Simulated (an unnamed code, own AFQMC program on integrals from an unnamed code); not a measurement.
# SiGeH₇ (doublet): quantum Monte Carlo beside coupled cluster at distance Si1–H5 along a hydrogen transfer = 1.817 Å, cc-pVDZ

Aim: compute SiGeH₇ (doublet) with auxiliary-field quantum Monte Carlo on the same integrals as coupled cluster, and set the energies side by side.

Computed with the unnamed code, Gaussian basis, and an in-house AFQMC program on its integrals; all values are calculated. Level: cc-pVDZ, frozen cores.

To be run: PBE (unrestricted); r2SCAN (unrestricted); CCSD(T) on UHF; PBE0 (unrestricted); B3LYP (unrestricted); wB97M-V (unrestricted); CCSDT(Q) on UHF; B2PLYP (unrestricted); CCSD(T) on UHF; CCSD(T) on UHF; PBE (unrestricted); r2SCAN (unrestricted); PBE0 (unrestricted); B3LYP (unrestricted); wB97M-V (unrestricted); B2PLYP (unrestricted); Phaseless AFQMC, CISD trial on UHF; Phaseless AFQMC, single-determinant trial on UHF.

36 further runs of the same task are left out: 4 that didn't finish, 32 set aside as unsound or not needed.

## 1. The geometry

The geometry derives from fragments relaxed apart (PBE0/def2-TZVP) and kept rigid, so it is no stationary point. A hydrogen atom is moved between rigid fragments. No spin-orbit coupling is included. The filled d shell of Ge may be among the frozen orbitals whatever the setting's name suggests; the logs give the count.

9 atoms, charge 0, spin multiplicity 2.

Atoms are counted from 1 here; the program's logs count them from 0.

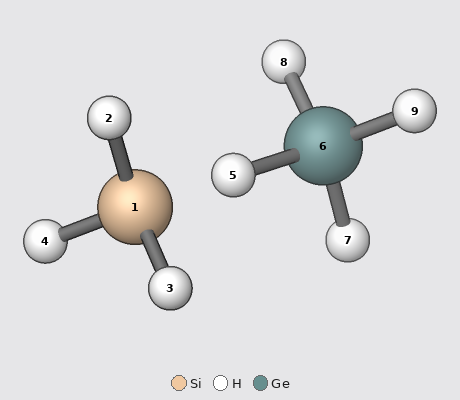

The structure; silicon light orange, hydrogen white, germanium teal; atoms are numbered from 1 in the order of the file.

Coordinates:

```csv
atom,x (Å),y (Å),z (Å)
Si1,-2.45926,0.00000,0.00000
H2,-2.95414,1.39971,0.00000
H3,-2.95414,-0.69985,1.21218
H4,-2.95414,-0.69985,-1.21218
H5,-0.64226,0.00000,0.00000
Ge6,1.02073,0.00000,0.00000
H7,1.48940,-1.46592,0.00000
H8,1.48940,0.73296,-1.26952
H9,1.48940,0.73296,1.26952
```

## 2. PBE (unrestricted)

in.yaml

```yaml
crystal:
  periodic: [false, false, false]
  atoms:
    - {symbol: Si, position_ang: [-2.459265, 0.000000, 0.000000]}
    - {symbol: H, position_ang: [-2.954137, 1.399708, 0.000001]}
    - {symbol: H, position_ang: [-2.954137, -0.699854, 1.212183]}
    - {symbol: H, position_ang: [-2.954137, -0.699854, -1.212182]}
    - {symbol: H, position_ang: [-0.642265, 0.000000, 0.000000]}
    - {symbol: Ge, position_ang: [1.020735, 0.000000, 0.000000]}
    - {symbol: H, position_ang: [1.489403, -1.465915, 0.000000]}
    - {symbol: H, position_ang: [1.489403, 0.732958, -1.269520]}
    - {symbol: H, position_ang: [1.489403, 0.732958, 1.269519]}
basis:
  gaussian: {orbitals: cc-pVDZ}
magnetization: {spin_polarized: true, initial_magnetization: 1}
hamiltonian: {xc: {name: PBE}}
output: {orbitals: {seedname: orbitals}}
```

On the command line:

```sh
$ dft run in.yaml --threads 1 --pin off --events-out ev --progress --plain --max-ram 8192MiB --backend cpu
```

Standard output:

```text
Functional definition: PBE
  name "PBE"
  cite "Perdew, Burke & Ernzerhof, Phys. Rev. Lett. 77, 3865 (1996) doi:10.1103/PhysRevLett.77.3865"
  parent pbe
  parameter kappa = 0.804
  parameter beta = 0.06672455060314922
  exchange = pbe_x(kappa = kappa, mu = beta*pi^2/3)
  correlation = pbe_c(beta = beta)
1019 factors; their error is unknown
mean field evaluation 1: about -64492.2001 eV, gradient 1.1e1 eV
mean field evaluation 2: about -64493.0475 eV, gradient 4.8e0 eV
mean field evaluation 4: about -64493.2259 eV, gradient 1.7e-1 eV
mean field evaluation 8: about -64493.2163 eV, gradient 7.4e-2 eV
mean field evaluation 16: about -64493.2164 eV, gradient 2.1e-5 eV
mean field -64493.21637179 eV, -2370.0819865912 hartree, gradient 2.1e-5 eV, S^2 0.752498; 0 other end points of the search recorded, 0 dependent functions left out
reference -64493.21641537 eV, -2370.0819881928 hartree; 27, 26 occupied and 53, 54 virtual orbitals, 1019 factors
Total energy: -64493.21641537 eV, -2370.0819881928 hartree
```

It took 2.3 s on 1 thread of AMD EPYC 7R13 (Zen 3), shared host; peak memory 1.7 GiB.

From the report: ⟨S²⟩ of the determinant 0.752 (pure doublet: 0.75).

## 3. r2SCAN (unrestricted)

in.yaml: that of step 2 with these lines changed.

```diff
@@ -15,3 +15,2 @@
 magnetization: {spin_polarized: true, initial_magnetization: 1}
-hamiltonian: {xc: {name: PBE}}
-output: {orbitals: {seedname: orbitals}}
+hamiltonian: {xc: {name: r2SCAN}}
```

The command is unchanged.

Standard output:

```text
Functional definition: r2SCAN
  name "r2SCAN"
  cite "Furness, Kaplan, Ning, Perdew & Sun, J. Phys. Chem. Lett. 11, 8208 (2020) doi:10.1021/acs.jpclett.0c02405"
  cite "Furness, Kaplan, Ning, Perdew & Sun, J. Phys. Chem. Lett. 11, 9248 (2020) doi:10.1021/acs.jpclett.0c03077"
  parent r2scan
  parameter k0 = 0.174
  parameter k1 = 0.065
  parameter a1 = 4.9479
  exchange = r2scan_x(k0 = k0, k1 = k1, a1 = a1)
  correlation = r2scan_c
1019 factors; their error is unknown
mean field evaluation 1: about -64504.6998 eV, gradient 8.3e0 eV
mean field evaluation 2: about -64505.2212 eV, gradient 2.9e0 eV
mean field evaluation 4: about -64505.2835 eV, gradient 2.6e-1 eV
mean field evaluation 8: about -64505.2751 eV, gradient 2.9e-2 eV
mean field evaluation 16: about -64505.2751 eV, gradient 7.1e-5 eV
mean field -64505.27512922 eV, -2370.5251377529 hartree, gradient 7.1e-5 eV, S^2 0.757472; 0 other end points of the search recorded, 0 dependent functions left out
reference -64505.27514306 eV, -2370.5251382615 hartree; 27, 26 occupied and 53, 54 virtual orbitals, 1019 factors
Total energy: -64505.27514306 eV, -2370.5251382615 hartree
```

Wall time 5.5 s (1 thread of AMD EPYC 7R13 (Zen 3), shared host); peak memory 1.7 GiB.

From the report: ⟨S²⟩ of the determinant 0.757 (pure doublet: 0.75).

## 4. CCSD(T) on UHF

in.yaml: that of step 3 with these lines changed.

```diff
@@ -15,2 +15,2 @@
 magnetization: {spin_polarized: true, initial_magnetization: 1}
-hamiltonian: {xc: {name: r2SCAN}}
+correlation: {method: ccsd_t, electrons: outside_noble_gas, hamiltonian_folder: ham}
```

On the command line:

```sh
$ dft run in.yaml --threads 1 --pin off --events-out ev --progress --plain --max-ram 24576MiB --backend cuda --devices 0, --max-vram 18GiB
```

Standard output, cut to the lines that bear on the results:

```text
Functional definition: HF
  name "HF"
  cite "Fock, Z. Phys. 61, 126 (1930) doi:10.1007/BF01340294"
  parent pbe
[...]
808 factors; integrals over basis functions are off by at most 1.3e-3 eV
[...]
mean field -64443.04561131 eV, -2368.2382451503 hartree, gradient 4.3e-6 eV, S^2 0.770576; 0 other end points of the search recorded, 0 dependent functions left out
19 core orbitals not correlated: weight in the atoms' cores, before any rotation towards them, 0.999 or more for the frozen orbitals, at most 0.000 for the correlated occupied ones
reference -64443.04561131 eV, -2368.2382451503 hartree; 8, 7 occupied and 53, 54 virtual orbitals, 808 factors
second order -5.96425000 eV of doubles, -0.00000000 eV of singles
cycle   1  -7.07764073 eV  change    -1.1e0 eV  update   7.8e-2
[...]
cycle   9  -7.49598626 eV  change    1.6e-5 eV  update   1.2e-5
perturbative correction -0.16058116 eV, -0.0059012487 hartree
Total energy: -64450.70217873 eV, -2368.5196188132 hartree
```

Run time: 9.5 s. Hardware: 1 × NVIDIA H100 80GB HBM3 with 1 thread of AMD EPYC 7R13 (Zen 3), shared host; peak host memory 1.7 GiB.

From the report: ⟨S²⟩ of the determinant 0.771 (pure doublet: 0.75); correlation -7.6566 eV; T1 0.013; largest double amplitude 0.03.

This run also writes the integrals to the folder ham.

## 5. PBE0 (unrestricted)

in.yaml: that of step 4 with these lines changed.

```diff
@@ -15,2 +15,3 @@
 magnetization: {spin_polarized: true, initial_magnetization: 1}
-correlation: {method: ccsd_t, electrons: outside_noble_gas, hamiltonian_folder: ham}
+hamiltonian: {xc: {name: PBE0}}
+output: {orbitals: {seedname: orbitals}}
```

On the command line:

```sh
$ dft run in.yaml --threads 1 --pin off --events-out ev --progress --plain --max-ram 8192MiB --backend cpu
```

Standard output:

```text
Functional definition: PBE0
  name "PBE0"
  cite "Adamo & Barone, J. Chem. Phys. 110, 6158 (1999) doi:10.1063/1.478522"
  cite "Perdew, Burke & Ernzerhof, Phys. Rev. Lett. 77, 3865 (1996) doi:10.1103/PhysRevLett.77.3865"
  parent pbe
  parameter a = 0.25
  parameter kappa = 0.804
  parameter beta = 0.06672455060314922
  exchange = (1 - a)*pbe_x(kappa = kappa, mu = beta*pi^2/3) + a*exact_x
  correlation = pbe_c(beta = beta)
808 factors; integrals over basis functions are off by at most 1.3e-3 eV
mean field evaluation 1: about -64495.4043 eV, gradient 6.3e0 eV
mean field evaluation 2: about -64495.6833 eV, gradient 1.9e0 eV
mean field evaluation 4: about -64495.7073 eV, gradient 7.9e-1 eV
mean field evaluation 8: about -64495.7637 eV, gradient 1.6e-2 eV
mean field evaluation 16: about -64495.7637 eV, gradient 2.6e-5 eV
mean field -64495.76372420 eV, -2370.1756000657 hartree, gradient 2.6e-5 eV, S^2 0.754869; 0 other end points of the search recorded, 0 dependent functions left out
reference -64495.76375703 eV, -2370.1756012722 hartree; 27, 26 occupied and 53, 54 virtual orbitals, 808 factors
Total energy: -64495.76375703 eV, -2370.1756012722 hartree
```

It took 3.4 s on 1 thread of AMD EPYC 7R13 (Zen 3), shared host; peak memory 1.7 GiB.

From the report: ⟨S²⟩ of the determinant 0.755 (pure doublet: 0.75).

## 6. B3LYP (unrestricted)

in.yaml: that of step 5 with these lines changed.

```diff
@@ -15,3 +15,2 @@
 magnetization: {spin_polarized: true, initial_magnetization: 1}
-hamiltonian: {xc: {name: PBE0}}
-output: {orbitals: {seedname: orbitals}}
+hamiltonian: {xc: {name: B3LYP}}
```

The command is unchanged.

Standard output, cut to the lines that bear on the results:

```text
Functional definition: B3LYP
  name "B3LYP"
  cite "Stephens, Devlin, Chabalowski & Frisch, J. Phys. Chem. 98, 11623 (1994) doi:10.1021/j100096a001"
  cite "Becke, Phys. Rev. A 38, 3098 (1988) doi:10.1103/PhysRevA.38.3098"
  cite "Lee, Yang & Parr, Phys. Rev. B 37, 785 (1988) doi:10.1103/PhysRevB.37.785"
  cite "Vosko, Wilk & Nusair, Can. J. Phys. 58, 1200 (1980) doi:10.1139/p80-159"
[...]
808 factors; integrals over basis functions are off by at most 1.3e-3 eV
[...]
mean field -64508.52255478 eV, -2370.6444784413 hartree, gradient 4.8e-5 eV, S^2 0.753300; 0 other end points of the search recorded, 0 dependent functions left out
reference -64508.52285028 eV, -2370.6444893006 hartree; 27, 26 occupied and 53, 54 virtual orbitals, 808 factors
Total energy: -64508.52285028 eV, -2370.6444893006 hartree
```

Wall time 3.4 s (1 thread of AMD EPYC 7R13 (Zen 3), shared host); peak memory 1.7 GiB.

From the report: ⟨S²⟩ of the determinant 0.753 (pure doublet: 0.75).

## 7. wB97M-V (unrestricted)

in.yaml: that of step 6 with these lines changed.

```diff
@@ -15,2 +15,3 @@
 magnetization: {spin_polarized: true, initial_magnetization: 1}
-hamiltonian: {xc: {name: B3LYP}}
+hamiltonian: {xc: {name: wB97M-V}}
+output: {orbitals: {seedname: orbitals}}
```

Same command.

Standard output, cut to the lines that bear on the results:

```text
Functional definition: wB97M-V
  name "wB97M-V"
  cite "Mardirossian & Head-Gordon, J. Chem. Phys. 144, 214110 (2016) doi:10.1063/1.4952647"
  cite "Becke, J. Chem. Phys. 107, 8554 (1997) doi:10.1063/1.475007"
  cite "Vydrov & Van Voorhis, J. Chem. Phys. 133, 244103 (2010) doi:10.1063/1.3521275"
  # Of w^i u^j: cxij and so on, Table III.
[...]
  gx(w, u) = 1 - cx + cx01*u + cx10*w
  gss(w, u) = css00 + css04*u^4 + css10*w + css20*w^2 + css43*w^4*u^3
  gos(w, u) = cos00 + cos10*w + (cos20 + cos21*u)*w^2 + (cos60 + cos61*u)*w^6
[...]
      + integral(e_c_pw_mod_opposite_spin*gos(b97_w_opposite, b97_u_opposite)) + vv10(b, c)
808 factors; integrals over basis functions are off by at most 1.3e-3 eV
283 factors; integrals over basis functions are off by at most 8.6e-6 eV
[...]
mean field -64501.58189998 eV, -2370.3894140819 hartree, gradient 7.7e-5 eV, S^2 0.753786; 0 other end points of the search recorded, 0 dependent functions left out
reference -64501.58194824 eV, -2370.3894158552 hartree; 27, 26 occupied and 53, 54 virtual orbitals, 808 factors
Total energy: -64501.58194824 eV, -2370.3894158552 hartree
```

Run time: 13 s. Hardware: 1 thread of AMD EPYC 7R13 (Zen 3), shared host; peak memory 1.7 GiB.

From the report: ⟨S²⟩ of the determinant 0.754 (pure doublet: 0.75).

## 8. CCSDT(Q) on UHF

in.yaml: that of step 7 with these lines changed.

```diff
@@ -15,3 +15,2 @@
 magnetization: {spin_polarized: true, initial_magnetization: 1}
-hamiltonian: {xc: {name: wB97M-V}}
-output: {orbitals: {seedname: orbitals}}
+correlation: {method: ccsdt_q, electrons: outside_noble_gas}
```

On the command line:

```sh
$ dft run in.yaml --threads 1 --pin off --events-out ev --progress --plain --max-ram 24576MiB --backend cuda --devices 0, --max-vram 18GiB
```

Standard output, cut to the lines that bear on the results:

```text
Functional definition: HF
  name "HF"
  cite "Fock, Z. Phys. 61, 126 (1930) doi:10.1007/BF01340294"
  parent pbe
[...]
1572 factors; integrals over basis functions are off by at most 2.7e-7 eV
[...]
mean field -64443.04576714 eV, -2368.2382508771 hartree, gradient 1.8e-6 eV, S^2 0.770576; 0 other end points of the search recorded, 0 dependent functions left out
19 core orbitals not correlated: weight in the atoms' cores, before any rotation towards them, 0.999 or more for the frozen orbitals, at most 0.000 for the correlated occupied ones
reference -64443.04576714 eV, -2368.2382508771 hartree; 8, 7 occupied and 53, 54 virtual orbitals, 1572 factors
second order -5.96431507 eV of doubles, -0.00000000 eV of singles
cycle   1  -7.07763169 eV  change    -1.1e0 eV  update   8.5e-2
[...]
cycle  14  -7.69307072 eV  change   -1.4e-6 eV  update   5.8e-7
perturbative correction -0.00516526 eV, -0.0001898197 hartree
Total energy: -64450.74400312 eV, -2368.5211558312 hartree
```

It took 19 s on 1 × NVIDIA H100 80GB HBM3 with 1 thread of AMD EPYC 7R13 (Zen 3), shared host; peak host memory 1.7 GiB.

From the report: ⟨S²⟩ of the determinant 0.771 (pure doublet: 0.75); correlation -7.6982 eV; T1 0.013; largest double amplitude 0.03.

## 9. B2PLYP (unrestricted)

in.yaml: that of step 8 with these lines changed.

```diff
@@ -15,2 +15,3 @@
 magnetization: {spin_polarized: true, initial_magnetization: 1}
-correlation: {method: ccsdt_q, electrons: outside_noble_gas}
+hamiltonian: {xc: {name: B2PLYP}}
+correlation: {electrons: outside_noble_gas}
```

On the command line:

```sh
$ dft run in.yaml --threads 1 --pin off --events-out ev --progress --plain --max-ram 8192MiB --backend cpu
```

Standard output, cut to the lines that bear on the results:

```text
Functional definition: B2PLYP
  name "B2PLYP"
  cite "Grimme, J. Chem. Phys. 124, 034108 (2006) doi:10.1063/1.2148954"
  cite "Becke, Phys. Rev. A 38, 3098 (1988) doi:10.1103/PhysRevA.38.3098"
  cite "Lee, Yang & Parr, Phys. Rev. B 37, 785 (1988) doi:10.1103/PhysRevB.37.785"
[...]
808 factors; integrals over basis functions are off by at most 1.3e-3 eV
[...]
mean field -64488.96945904 eV, -2369.9259154264 hartree, gradient 3.6e-6 eV, S^2 0.758445; 0 other end points of the search recorded, 0 dependent functions left out
19 core orbitals not correlated: weight in the atoms' cores, before any rotation towards them, 0.999 or more for the frozen orbitals, at most 0.000 for the correlated occupied ones
reference -64488.96964828 eV, -2369.9259223808 hartree; 8, 7 occupied and 53, 54 virtual orbitals, 808 factors
second order -7.46641774 eV of doubles, -0.00000000 eV of singles
Total energy: -64490.98558107 eV, -2370.0000065444 hartree
```

Run time: 3.8 s. Hardware: 1 thread of AMD EPYC 7R13 (Zen 3), shared host; peak memory 1.7 GiB.

From the report: ⟨S²⟩ of the determinant 0.758 (pure doublet: 0.75).

## 10. CCSD(T) on UHF

in.yaml: that of step 9 with these lines changed.

```diff
@@ -13,5 +13,4 @@
 basis:
-  gaussian: {orbitals: cc-pVDZ}
+  gaussian: {orbitals: def2-TZVPP}
 magnetization: {spin_polarized: true, initial_magnetization: 1}
-hamiltonian: {xc: {name: B2PLYP}}
-correlation: {electrons: outside_noble_gas}
+correlation: {method: ccsd_t, electrons: outside_noble_gas}
```

On the command line:

```sh
$ dft run in.yaml --threads 1 --pin off --events-out ev --progress --plain --max-ram 24576MiB --backend cuda --devices 0, --max-vram 18GiB
```

Standard output, cut to the lines that bear on the results:

```text
Functional definition: HF
  name "HF"
  cite "Fock, Z. Phys. 61, 126 (1930) doi:10.1007/BF01340294"
  parent pbe
[...]
1086 factors; integrals over basis functions are off by at most 1.1e-3 eV
[...]
mean field -64444.34790724 eV, -2368.2861036433 hartree, gradient 3.8e-6 eV, S^2 0.771533; 0 other end points of the search recorded, 0 dependent functions left out
19 core orbitals not correlated: weight in the atoms' cores, before any rotation towards them, 0.999 or more for the frozen orbitals, at most 0.000 for the correlated occupied ones
reference -64444.34790724 eV, -2368.2861036433 hartree; 8, 7 occupied and 161, 162 virtual orbitals, 1086 factors
second order -7.38011929 eV of doubles, -0.00000000 eV of singles
cycle   1  -8.43641808 eV  change    -1.1e0 eV  update   7.9e-2
[...]
cycle   9  -8.85775366 eV  change    1.1e-5 eV  update   1.5e-5
perturbative correction -0.25003591 eV, -0.0091886503 hartree
Total energy: -64453.45569682 eV, -2368.6208087366 hartree
```

It took 9.5 s on 1 × NVIDIA H100 80GB HBM3 with 1 thread of AMD EPYC 7R13 (Zen 3), shared host; peak host memory 1.7 GiB.

From the report: ⟨S²⟩ of the determinant 0.772 (pure doublet: 0.75); correlation -9.1078 eV; T1 0.014; largest double amplitude 0.03.

## 11. CCSD(T) on UHF

in.yaml: that of step 10 with these lines changed.

```diff
@@ -13,3 +13,3 @@
 basis:
-  gaussian: {orbitals: def2-TZVPP}
+  gaussian: {orbitals: "def2-QZVPP.json"}
 magnetization: {spin_polarized: true, initial_magnetization: 1}
```

The command is unchanged.

Standard output, cut to the lines that bear on the results:

```text
Functional definition: HF
  name "HF"
  cite "Fock, Z. Phys. 61, 126 (1930) doi:10.1007/BF01340294"
  parent pbe
[...]
2220 factors; integrals over basis functions are off by at most 1.1e-3 eV
[...]
mean field -64445.75598435 eV, -2368.3378495226 hartree, gradient 1.4e-6 eV, S^2 0.771847; 0 other end points of the search recorded, 0 dependent functions left out
19 core orbitals not correlated: weight in the atoms' cores, before any rotation towards them, 1.000 or more for the frozen orbitals, at most 0.000 for the correlated occupied ones
reference -64445.75598435 eV, -2368.3378495226 hartree; 8, 7 occupied and 342, 343 virtual orbitals, 2220 factors
second order -7.86005279 eV of doubles, -0.00000000 eV of singles
cycle   1  -8.80428548 eV  change   -9.4e-1 eV  update   7.8e-2
[...]
cycle  10  -9.22677962 eV  change    1.1e-5 eV  update   6.6e-6
perturbative correction -0.27941732 eV, -0.0102683971 hartree
Total energy: -64455.26218129 eV, -2368.6871958166 hartree
```

It took 18 s on 1 × NVIDIA H100 80GB HBM3 with 1 thread of AMD EPYC 7R13 (Zen 3), shared host; peak host memory 1.7 GiB.

From the report: ⟨S²⟩ of the determinant 0.772 (pure doublet: 0.75); correlation -9.5062 eV; T1 0.015; largest double amplitude 0.02.

## 12. PBE (unrestricted)

in.yaml: that of step 11 with these lines changed.

```diff
@@ -13,4 +13,5 @@
 basis:
-  gaussian: {orbitals: "def2-QZVPP.json"}
+  gaussian: {orbitals: def2-TZVP}
 magnetization: {spin_polarized: true, initial_magnetization: 1}
-correlation: {method: ccsd_t, electrons: outside_noble_gas}
+hamiltonian: {xc: {name: PBE}}
+output: {orbitals: {seedname: orbitals}}
```

Launched as before.

Standard output:

```text
Functional definition: PBE
  name "PBE"
  cite "Perdew, Burke & Ernzerhof, Phys. Rev. Lett. 77, 3865 (1996) doi:10.1103/PhysRevLett.77.3865"
  parent pbe
  parameter kappa = 0.804
  parameter beta = 0.06672455060314922
  exchange = pbe_x(kappa = kappa, mu = beta*pi^2/3)
  correlation = pbe_c(beta = beta)
918 factors; their error is unknown
mean field evaluation 1: about -64493.0328 eV, gradient 2.0e1 eV
mean field evaluation 2: about -64493.7401 eV, gradient 2.1e1 eV
mean field evaluation 4: about -64494.5829 eV, gradient 5.0e-1 eV
mean field evaluation 8: about -64494.5663 eV, gradient 4.6e-2 eV
mean field evaluation 16: about -64494.5663 eV, gradient 5.5e-5 eV
mean field -64494.56628662 eV, -2370.1315950461 hartree, gradient 5.5e-5 eV, S^2 0.752867; 0 other end points of the search recorded, 0 dependent functions left out
reference -64494.56633471 eV, -2370.1315968136 hartree; 27, 26 occupied and 100, 101 virtual orbitals, 918 factors
Total energy: -64494.56633471 eV, -2370.1315968136 hartree
```

It took 7 s on 1 × NVIDIA H100 80GB HBM3 with 1 thread of AMD EPYC 7R13 (Zen 3), shared host; peak host memory 1.7 GiB.

From the report: ⟨S²⟩ of the determinant 0.753 (pure doublet: 0.75).

## 13. r2SCAN (unrestricted)

in.yaml: that of step 12 with these lines changed.

```diff
@@ -15,3 +15,2 @@
 magnetization: {spin_polarized: true, initial_magnetization: 1}
-hamiltonian: {xc: {name: PBE}}
-output: {orbitals: {seedname: orbitals}}
+hamiltonian: {xc: {name: r2SCAN}}
```

Launched as before.

Standard output:

```text
Functional definition: r2SCAN
  name "r2SCAN"
  cite "Furness, Kaplan, Ning, Perdew & Sun, J. Phys. Chem. Lett. 11, 8208 (2020) doi:10.1021/acs.jpclett.0c02405"
  cite "Furness, Kaplan, Ning, Perdew & Sun, J. Phys. Chem. Lett. 11, 9248 (2020) doi:10.1021/acs.jpclett.0c03077"
  parent r2scan
  parameter k0 = 0.174
  parameter k1 = 0.065
  parameter a1 = 4.9479
  exchange = r2scan_x(k0 = k0, k1 = k1, a1 = a1)
  correlation = r2scan_c
918 factors; their error is unknown
mean field evaluation 1: about -64505.7154 eV, gradient 1.5e1 eV
mean field evaluation 2: about -64506.2661 eV, gradient 1.4e1 eV
mean field evaluation 4: about -64506.6315 eV, gradient 5.4e-1 eV
mean field evaluation 8: about -64506.6178 eV, gradient 7.7e-2 eV
mean field evaluation 16: about -64506.6178 eV, gradient 3.4e-5 eV
mean field -64506.61783893 eV, -2370.5744814248 hartree, gradient 3.4e-5 eV, S^2 0.758144; 0 other end points of the search recorded, 0 dependent functions left out
reference -64506.61785583 eV, -2370.5744820459 hartree; 27, 26 occupied and 100, 101 virtual orbitals, 918 factors
Total energy: -64506.61785583 eV, -2370.5744820459 hartree
```

It took 6 s on 1 × NVIDIA H100 80GB HBM3 with 1 thread of AMD EPYC 7R13 (Zen 3), shared host; peak host memory 1.7 GiB.

From the report: ⟨S²⟩ of the determinant 0.758 (pure doublet: 0.75).

(Part 1 of 2 ends here.)
